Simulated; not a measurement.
**CoSi: single-point calculation**

- system: CoSi (P1, 8 atoms in the cell)
- method: DFT PBE, scalar-relativistic, plane waves, PAW, no spin polarisation

The structure derives from an entry of the Crystallography Open Database. It belongs to a series of runs on one base structure; here: all atoms moved at random (sigma 0.03 A a component), cell strained at random (sigma 0.03). Figures and captions count atoms from 1; the log counts them from 0 in places.

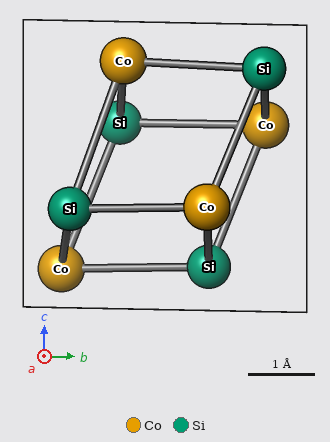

Figure 1. The structure (ball-and-stick view of the cell of the calculation, set on other vectors, along the a axis). An atom can appear more than once, as a periodic image.

**Input file**
```yaml
crystal:
  lattice:
    - [4.3128777075, -0.036424077, -0.1030595283]
    - [-0.036424077, 4.3694410618, -0.16021973]
    - [-0.1030595283, -0.16021973, 4.1891868556]
  atoms:
    - { symbol: Co, position: [0.1347273516, 0.1358769848, 0.1397201187] }
    - { symbol: Co, position: [0.3536453887, 0.8632145283, 0.6419984438] }
    - { symbol: Co, position: [0.6475497806, 0.3598469662, 0.854469064] }
    - { symbol: Co, position: [0.8542567071, 0.6497439887, 0.3521323206] }
    - { symbol: Si, position: [0.8492277579, 0.8458663202, 0.8405390533] }
    - { symbol: Si, position: [0.6546056655, 0.1524170396, 0.3468012835] }
    - { symbol: Si, position: [0.3411661353, 0.6483427824, 0.1666085315] }
    - { symbol: Si, position: [0.1648212134, 0.3446913898, 0.6577311846] }
basis:
  ecutwfc: 420
kpoints:
  mp_grid: { grid: [10, 10, 10] }
hamiltonian:
  xc: pbe
scf:
  occupations: { method: gaussian, width: 0.15 }
output:
  forces: true
  stress: true
  eigenvalues: true
  write_density: true
  write_potential: true
  elf: true
  volumetric_format: npy
```

Launched with:
```bash
dft run input.yaml --threads 2 --pin off --max-ram 5120MiB --backend cpu --events-out ev --progress --plain --runs-dir out
```

**The program's output**
```
Engine: dft, x86_64-unknown-linux-gnu
Pseudopotentials: kind: paw
Pseudopotential: Co, paw, valence charge 17, recommended cutoff 420 eV (normal), Co.paw
Pseudopotential: Si, paw, valence charge 4, recommended cutoff 420 eV (normal), Si.paw
Functional definition: PBE
  parameter kappa = 0.804
  parameter beta = 0.06672455060314922
  exchange = pbe_x(kappa = kappa, mu = beta*pi^2/3)
  correlation = pbe_c(beta = beta)
Crystal: 8 atoms, lattice volume = 78.781 Å³
Basis set: ecut = 420 eV, 1541 PW (Γ), exchange–correlation on 60×60×60 points (8 copies of the dense FFT grid, shifted against one another)
Bands: 51, of which v1, the nominal top of the filled ones, is band 42 counted from 1 (41 counted from 0)
Symmetry: 1 space group operations
Space group: P1 (ITA 1), of the structure as read, at distance tolerance 4.3e-5 Å
k-points: 504 of 1000 (time reversal used)
Non-local potential: Co, projectors of the file, l = 0: 3, l = 1: 2, l = 2: 3, l = 3: 1
Non-local potential: Si, projectors of the file, l = 0: 2, l = 1: 2, l = 2: 2
PAW form: soft (Blöchl's): semilocal exchange-correlation on the pseudo side does not see the compensation charge
PAW one-centre angular grid: Co, 590 points (default); XC on 64 Gauss nodes
PAW one-centre angular grid: Si, 110 points (default); XC on 64 Gauss nodes
Initial density: superposition of atomic densities (neutral atoms: chi_scale 0, normalization atom), corrected by the library's trained network
Initial wavefunctions: pseudopotential atomic-orbital guess
Functional: x = pbe(κ = 0.804, μ = 0.2195149727645171), c = pbe(β = 0.06672455060314922)
SCF iter   1: F=—  HF=-23051.435278 eV  |F-HF|=—  |Δ(HF+E_count)|=         —  Δρ=8.58e-3  dr2=2.36e-2  ethr=1.77e-3  ⟨swp⟩=7.0  Hψ=101713  notcnv=0  defer=22
preconditioner: auto → Kerker (q_TF=auto, 2.758 Å⁻¹)  [metal: Δε(μ)=0.004 eV  Ē_g=7.381 eV  σ=0.150 eV  W_gap=0.01  n_scr=26 (ndim 8)  ℏωp=30.2 eV  f_vac=0.000  D(μ)=1.31/eV (n_scr^D=6)]
SCF iter   2: F=—  HF=-23051.431011 eV  |F-HF|=—  |Δ(HF+E_count)|=   4.27e-3  Δρ=3.75e-3  dr2=5.41e-3  ethr=2.81e-5  ⟨swp⟩=2.0  Hψ=32701  notcnv=0  defer=22
SCF iter   3: F=—  HF=-23051.429984 eV  |F-HF|=—  |Δ(HF+E_count)|=   1.03e-3  Δρ=1.14e-3  dr2=6.54e-4  ethr=6.44e-6  ⟨swp⟩=2.2  Hψ=31699  notcnv=0  defer=22
SCF iter   4: F=—  HF=-23051.429898 eV  |F-HF|=—  |Δ(HF+E_count)|=   8.57e-5  Δρ=3.38e-4  dr2=9.59e-5  ethr=7.78e-7  ⟨swp⟩=2.5  Hψ=39338  notcnv=0  defer=22
SCF iter   5: F=—  HF=-23051.429913 eV  |F-HF|=—  |Δ(HF+E_count)|=   1.51e-5  Δρ=8.56e-5  dr2=5.20e-6  ethr=1.14e-7  ⟨swp⟩=2.3  Hψ=39198  notcnv=0  defer=22
SCF iter   6: F=—  HF=-23051.429911 eV  |F-HF|=—  |Δ(HF+E_count)|=   1.52e-6  Δρ=4.68e-5  dr2=1.33e-6  ethr=6.19e-9  ⟨swp⟩=2.0  Hψ=42248  notcnv=0  defer=22
SCF iter   7: F=—  HF=-23051.429911 eV  |F-HF|=—  |Δ(HF+E_count)|=   4.68e-8  Δρ=1.24e-5  dr2=1.43e-7  ethr=1.59e-9  ⟨swp⟩=1.0  Hψ=24426  notcnv=0  defer=22
SCF iter   8: F=-23051.429911 eV  HF=-23051.429911 eV  |F-HF|=2.35e-8  |Δ(HF+E_count)|=   1.70e-8  Δρ=4.57e-6  dr2=1.76e-8  ethr=1.19e-10  ⟨swp⟩=11.6  Hψ=163214  notcnv=0
SCF 1 converged in 8 iterations: F = -23051.429911 eV  dr2 = 1.76e-8
  greatest PAW one-centre occupation: 1.000 electrons in one spin orbital (limit 2), on the Co atom at site 1 (counted from 0), in its partial waves of l = 1
SCF converged after 8 iterations
Free energy (F): -23051.429911 eV
Harris-Foulkes:  -23051.429911 eV  (|F-HF|=2.35e-8)
Internal energy: -23051.414572 eV  (E = F + TS)
E sigma→0 (E₀):  -23051.422241 eV
Entropy (-TS):   -0.015340 eV (-1.917 meV/atom)
Fermi energy:    18.806155 eV
--- Per-component energies (eV) ---
  E_band       = -797.896179
  E_kinetic    = 2038.012513
  E_local      = -13745.413351  (includes V_loc(G=0)·N_el)
  E_nonlocal   = 1927.228162
  E_hartree    = 6004.345323
  E_xc         = -879.246099
  E_vxc        = -1038.322760  (∫ρ·V_xc dr)
  E_paw        = -8124.212571  (= ΣΔE_a)
  E_vpaw       = -1988.094663  (= ΣTr[D̂ρ^β])
  E_aug_tail   = 0.000355  (compensation charges beyond the density's cutoff)
  E_ewald      = -10272.128904
  E_smearing   = -0.015340  (= −TS)
  E_closure    = -0.000000  (closes the sum)
  Σ components = -23051.429911   (vs F -23051.429911, Δ=0.00e0)
--- Forces (eV/Å), atoms counted from 1 ---
  atom   1  Co     1.15662367     1.30632529     0.95334436
  atom   2  Co     0.19480554    -0.28701916     1.00159352
  atom   3  Co     0.35546839    -0.24188766     0.25109025
  atom   4  Co     0.21330481    -0.45035372    -0.19368450
  atom   5  Si    -1.02640356    -0.72296968    -0.25902286
  atom   6  Si     0.06738226     0.09974764    -0.53186767
  atom   7  Si    -0.04859446     0.07774136    -1.04233357
  atom   8  Si    -0.91260474     0.21840047    -0.17912578
  max |Σ_I F_I| component: 1.81e-5 eV/Å
--- Stress (GPa, compression-positive) ---
       28.325949       4.755795       8.399055
        4.755795      24.110843      15.467615
        8.399055      15.467615      40.114028
  P = ⅓ Tr σ = 30.8503 GPa (308.503 kbar)
--- Band table (eV; the first three rows and the last of 504) ---
  k-point 0: bands = ["-76.3009", "-76.2106", "-76.1864", "-76.1775", "-39.7609", "-39.6246", "-39.6148", "-39.6051", "-39.5972", "-39.5604", "-39.5442", "-39.5196", "-39.4952", "-39.4804", "-39.4653", "-39.4381", "4.1779", "9.8166", "10.0979", "10.2239", "12.6609", "12.7806", "12.8505", "14.2696", "14.4463", "14.6195", "15.0848", "15.1262", "15.3440", "15.4665", "15.5527", "15.6788", "16.0172", "16.1715", "16.3306", "17.5921", "17.6227", "17.7967", "17.8856", "17.9390", "18.6025", "18.7873", "18.8458", "21.3934", "21.5493", "21.6001", "21.9733", "22.1358", "22.4131", "22.6010", "23.1745"]
  k-point 1: bands = ["-76.3009", "-76.2104", "-76.1867", "-76.1774", "-39.7609", "-39.6263", "-39.6134", "-39.6053", "-39.5973", "-39.5605", "-39.5435", "-39.5198", "-39.4961", "-39.4792", "-39.4653", "-39.4384", "4.2631", "9.5546", "9.8896", "10.5823", "12.3436", "12.7665", "13.2943", "13.8932", "14.3456", "14.9166", "15.0536", "15.1528", "15.3699", "15.4820", "15.5574", "15.6958", "15.9235", "16.2739", "16.4122", "17.4987", "17.7256", "17.7836", "17.8339", "17.9156", "18.4949", "18.7495", "19.0479", "21.0049", "21.3009", "21.6721", "21.7396", "22.2777", "22.6365", "22.7431", "23.1885"]
  k-point 2: bands = ["-76.3008", "-76.2100", "-76.1874", "-76.1772", "-39.7607", "-39.6295", "-39.6119", "-39.6050", "-39.5976", "-39.5610", "-39.5413", "-39.5206", "-39.4980", "-39.4764", "-39.4653", "-39.4392", "4.5169", "8.7903", "10.0209", "10.9398", "12.0840", "12.8923", "13.3164", "13.8582", "14.0646", "14.8401", "15.1806", "15.2671", "15.4152", "15.5197", "15.5633", "15.7836", "15.9468", "16.2936", "16.5770", "17.4339", "17.5374", "17.7634", "17.8207", "17.9444", "18.3588", "18.6581", "19.4352", "20.6229", "20.8536", "21.2835", "21.6950", "22.4065", "22.8102", "22.9709", "23.8014"]
  k-point 503: bands = ["-76.3003", "-76.2086", "-76.1858", "-76.1806", "-39.7598", "-39.6297", "-39.6238", "-39.6160", "-39.5809", "-39.5603", "-39.5422", "-39.5234", "-39.4998", "-39.4719", "-39.4645", "-39.4369", "8.4256", "8.5928", "8.9305", "8.9753", "11.0784", "11.1964", "11.3207", "11.5246", "15.0347", "15.1833", "15.2913", "15.3072", "15.4055", "15.5005", "15.5144", "15.5628", "17.0136", "17.0427", "17.1550", "17.2488", "17.2917", "17.3790", "17.4550", "17.5197", "18.3361", "18.4578", "18.5193", "18.7288", "24.1365", "24.3093", "24.3652", "24.6927", "24.8622", "25.1986", "25.4511"]
```

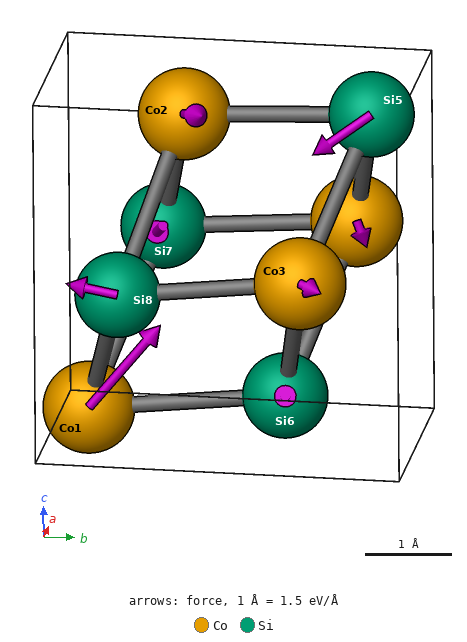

Figure 2. Forces on the atoms as pink arrows (ball-and-stick view of the cell of the calculation, set on other vectors, seen at an oblique angle; atoms are numbered from 1 in the order of the input). The largest act on Co1 (1.99 eV/Å); Si5 (1.28 eV/Å); Co2 (1.06 eV/Å); Si7 (1.05 eV/Å), among others. The geometry is not a stationary point of this energy.

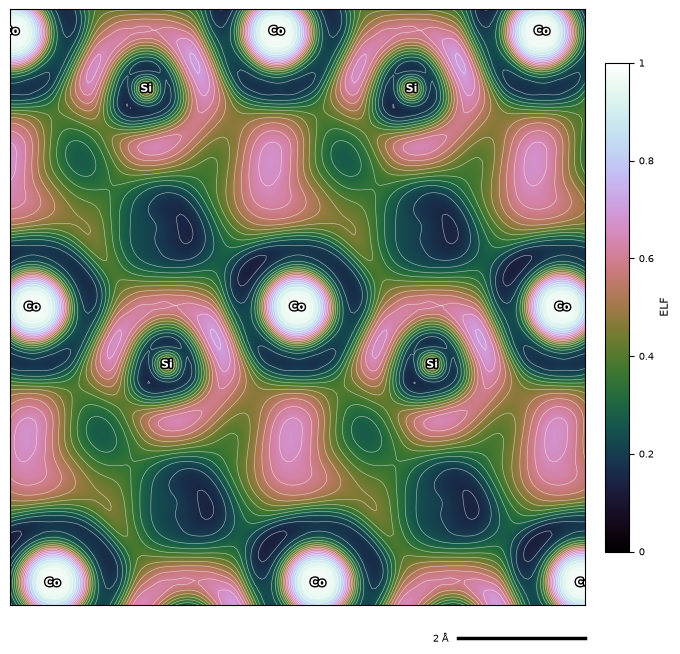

Figure 3. Electron localisation function on the (010) plane of the conventional cell. Co–Si (2.25 Å): the ELF peaks at about 0.70 between the atoms. Co–Si (2.32 Å): the ELF is about 0.45 at the midpoint. The strong features right at Co lie inside the PAW spheres (semicore, d or f shells) and say nothing about bonding. In a PAW calculation such maps are meaningful between the atoms, not at the nuclei.

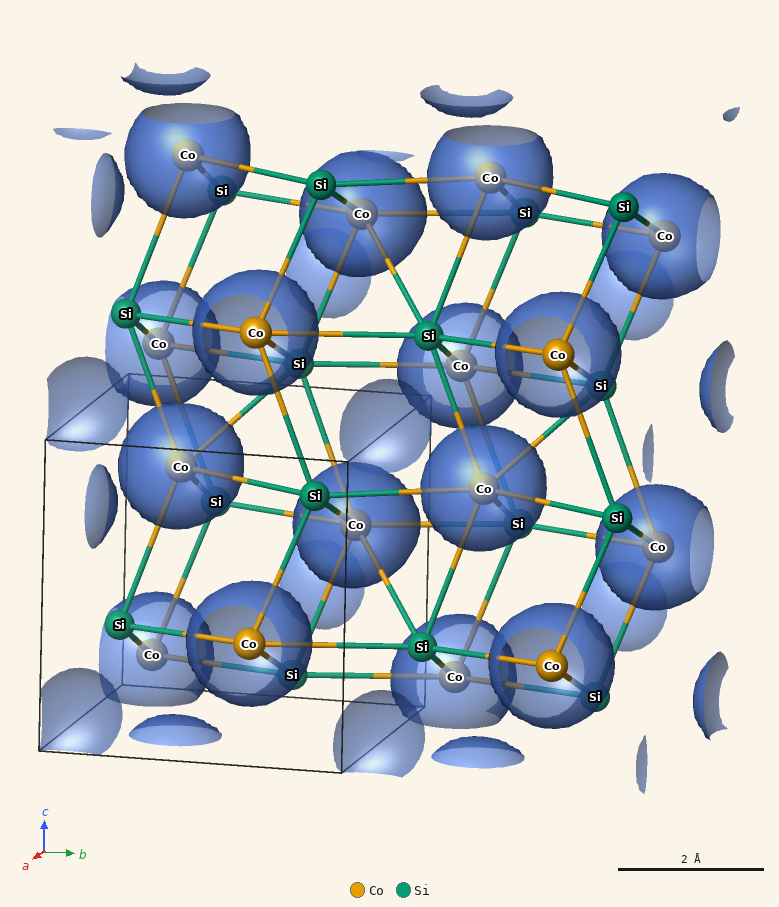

Figure 4. Isosurface of the valence electron density at 0.8 e/Å³ (blue), seen slightly off an axis. Sticks mark near contacts. The outline is the cell set on symmetry axes. At this value the density breaks into separate islands; it holds about 70 % of the electrons treated as valence (semicore included). It is pinched off along the Co–Si (2.06 Å), Si–Si (2.51 Å), Co–Si (2.14 Å) and Co–Si (2.20 Å) contacts. On the grid the lowest density along these lines, outside the cores, is 0.58 e/Å³ (Co–Si, 2.06 Å), 0.39 e/Å³ (Si–Si, 2.51 Å), 0.55 e/Å³ (Co–Si, 2.14 Å) and 0.51 e/Å³ (Co–Si, 2.20 Å).

**Results in brief**

| quantity | value |
| --- | --- |
| outcome | converged |
| space group (tolerance 0.01 Å) | P1 (1) |
| electrons treated | 84 |
| free energy | −23051.4299 eV |
| Fermi energy | 18.806 eV |
| gap on the k-point mesh | none (metallic) |
| pressure | 30.85 GPa |
| largest force (length of the vector) | 1.988 eV/Å |
| hardware | 2 threads of Intel Xeon @ 2.70GHz, 189 GiB of memory available, shared host |
| wall time | 1.9 min (CPU time 3.8 min) |
| peak memory | 1.5 GiB |

**Remarks**

The run has no spin polarisation, so a magnetic state may lie lower. The cell is under a pressure of 31 GPa at this level, so it is not at its equilibrium volume.
